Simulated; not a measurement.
# YSe₂: what the electrons do

Space group Immm; the calculation finds a residual pressure of about −2 GPa at this fixed cell. The cell comes from a database of computed structures, not from a measurement.

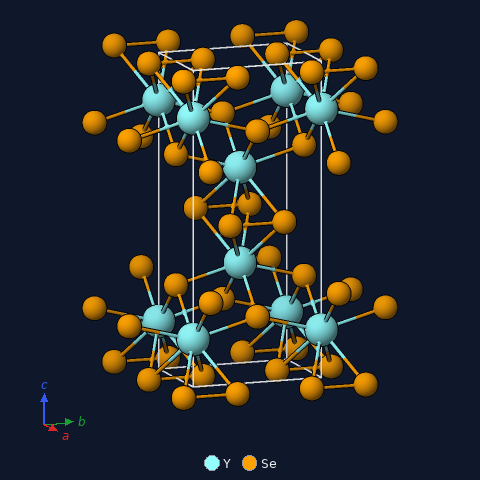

The conventional cell.

Input

```
crystal:
  lattice:
    - [4.07942176, 0.0, 0.0]
    - [0.0, -5.67272272, 0.0]
    - [-2.03971088, 2.83636136, -6.68199423]
  atoms:
    - { symbol: "Y", position: [0.15080919, 0.15080919, 0.30161838] }
    - { symbol: "Y", position: [0.84919081, 0.84919081, 0.69838162] }
    - { symbol: Se, position: [0.79339413, 0.29339413, 0.58678826] }
    - { symbol: Se, position: [0.20660587, 0.70660587, 0.41321174] }
    - { symbol: Se, position: [0.5, 0.21078161, 0.0] }
    - { symbol: Se, position: [0.5, 0.78921839, 0.0] }
basis:
  ecutwfc: 420
  fft_grid_basis: typed
kpoints:
  mp_grid: { grid: [6, 6, 6] }
hamiltonian:
  xc: pbesol
  pseudopotentials: { kind: paw }
scf:
  occupations: { method: gaussian, width: 0.05 }
output:
  forces: true
  stress: true
  eigenvalues: true
  bader: true
  write_density: true
  volumetric_format: npy
  elf: true
```

Command:

```sh
dft run input.yaml --threads 2 --pin off --max-ram 4096MiB --backend cpu --events-out ev --progress --plain --runs-dir out
```

The picture shows the conventional cell (a = 4.08 Å, b = 5.67 Å, c = 13.36 Å, α = 90.00°, β = 90.00°, γ = 90.00°).

Level of theory: DFT PBEsol, scalar-relativistic, plane waves, PAW.

Core electrons are frozen (PAW), so the maps are meaningful between the atoms, not at the nuclei.

### 1. Bonding charge

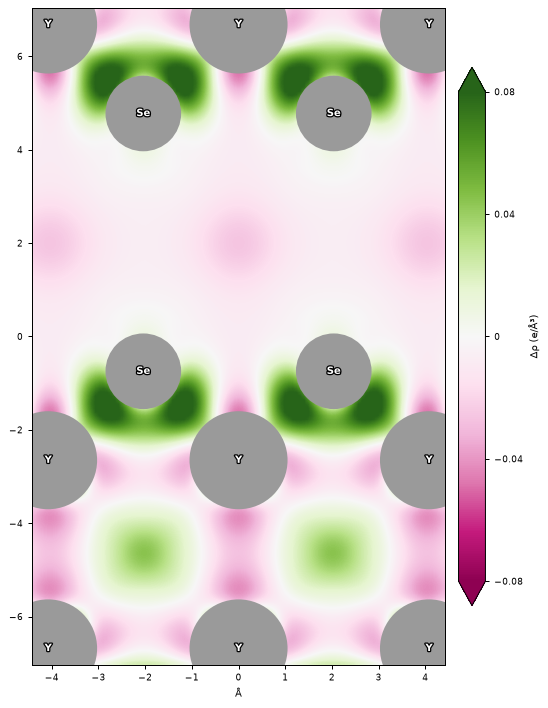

Bonding charge density, ρ(crystal) − Σ ρ(neutral atoms): a map on the (010) plane of the conventional cell, with grey discs over the atomic cores. Cores are masked to 1.0 Å (Y) and 0.8 Å (Se).

**Read the map: where is density gained and where lost?**

Se–Se (2.39 Å): Δρ is +0.04 e/Å³ at the midpoint (this contact isn't in the plane drawn).
Se–Y (2.79 Å): Δρ is +0.08 e/Å³ at the midpoint.
Over the whole cell, outside the masked cores, the largest gain, 0.1 e/Å³, lies 1.1 Å from a selenium nucleus and 1.7 Å from an yttrium one, and the largest loss lies at the edge of the masked core of Se.
In all about 0.22 e an atom is rearranged against the free atoms.
Bader charges: Y +1.82 and Se −1.18 to −0.64 e.

### 2. One group of states

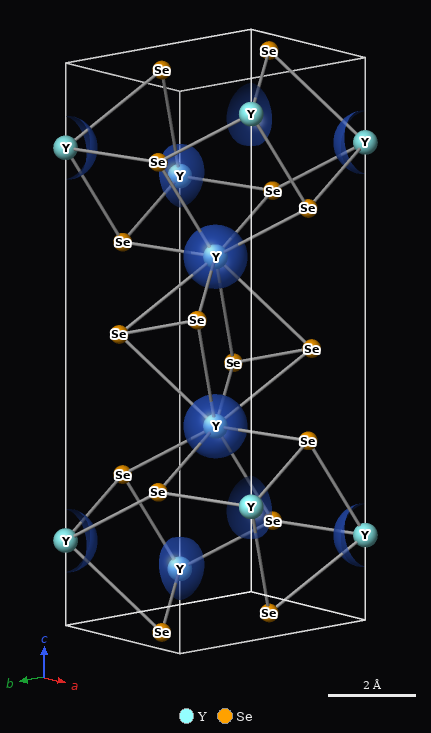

*Density of the Kohn–Sham states from −22.56 to −22.31 eV about the valence-band maximum (a separate group of bands (semicore or deep states)), scaled to one electron a cell: blue surface at 0.1 1/Å³, in the conventional cell seen at an oblique angle.*

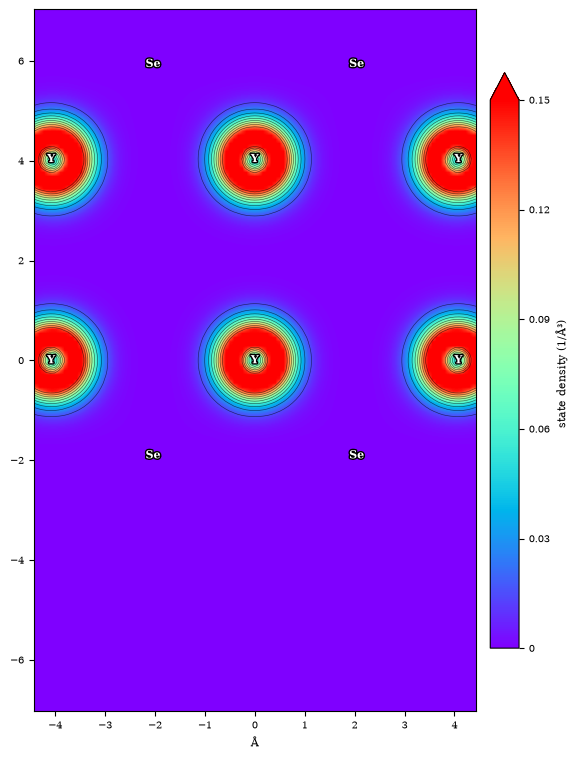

Second picture: a map on the (010) plane of the conventional cell.

**What is the character of these states?**

Löwdin projections on the PAW files' atomic orbitals give Y 4p (over 95 %).
In space (atomic cells sized by Bader volumes) the density divides as Y about 95 % and Se little.
It nearly vanishes midway along the shortest Se–Se contact.
The group holds 12 electrons when full, in the cell of the calculation (6 atoms).
Little of the density lies between the atoms' surroundings.

### 3. Moving an atom

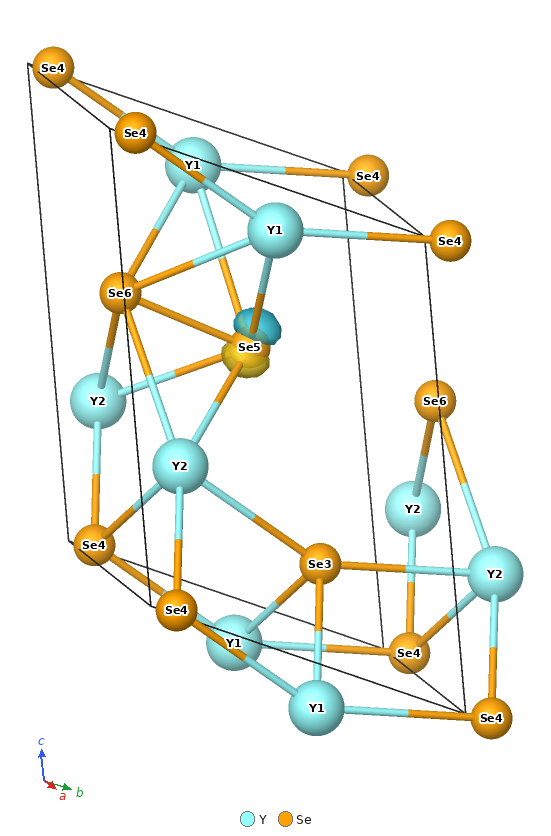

YSe₂: one atom of the 6-atom cell (and its periodic copies) was moved a little. Density after less density before, yellow at +4 and cyan at −4 e/Å³, seen slightly off an axis; cell a = 4.08 Å, b = 5.67 Å, c = 7.54 Å, α = 112.10°, β = 105.69°, γ = 90.00°. The lobes lie largely inside the PAW sphere, where the density is a smoothed one.

**Which atom moved, and which way?**

Se5 moved towards the yellow lobe, downwards in the picture. In the run the shift was 0.15 Å along [−1 −1 −2] in the axes of the cell drawn.

**What restoring force does the calculation give for this move?**

The force on it changes by 0.20 eV/Å along the move, against it: a stiffness of about 1.3 eV/Å² for this sublattice shift.

### 4. Change of volume

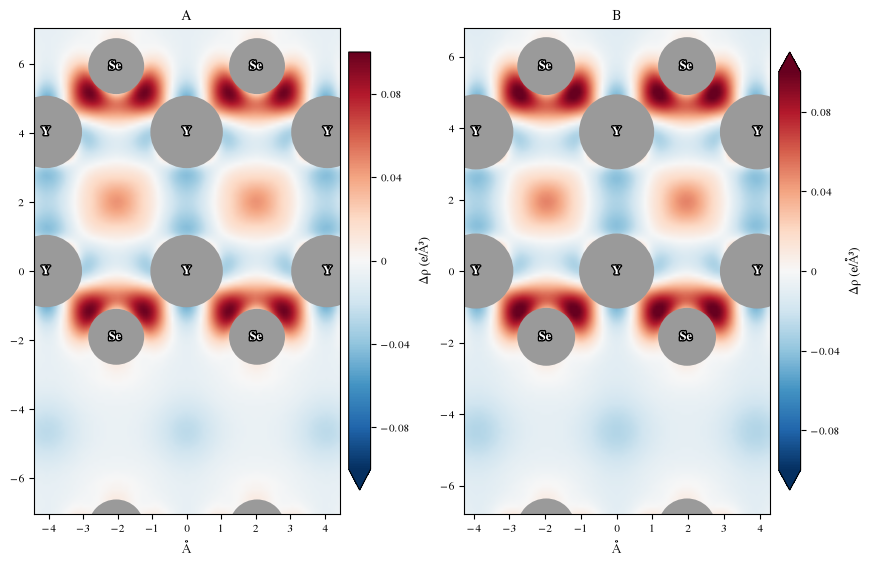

YSe₂: deformation density on the (010) plane of the conventional cell at two volumes, with the same fractional coordinates and one colour scale. Grey discs cover the cores. Panel B has 90 % of the volume of panel A.

**What changes between the database cell and the scaled one?**

From A to B, Se–Y goes from 2.79 to 2.69 Å, and Δρ at its midpoint from +0.078 to +0.083 e/Å³.
The pressure is −2.3 GPa in A and 5.8 GPa in B.
Bader charges in A: Y +1.82 and Se −1.18 to −0.64 e; in B: Y +1.77 and Se −1.15 to −0.62 e.
The rearranged charge is 0.22 e an atom in A and 0.21 e in B.
The scaled cell isn't relaxed: forces reach 1.3 eV/Å.

### 5. Putting it together

Charge passes from Y (Pauling electronegativity 1.22) to Se (2.55), the direction that the scale predicts; the Bader charges fall short of whole formal charges, as they usually do. The two pressures give a mean stiffness −ΔP/Δln V of about 76 GPa over this range, with the atoms held at their fractional positions.

Run times: 44 s (base cell), 14 s (state densities), 65 s (moved atom) and 43 s (scaled cell), on 2 threads of Intel(R) Xeon(R) Processor @ 2.70GHz, with other jobs on the host.
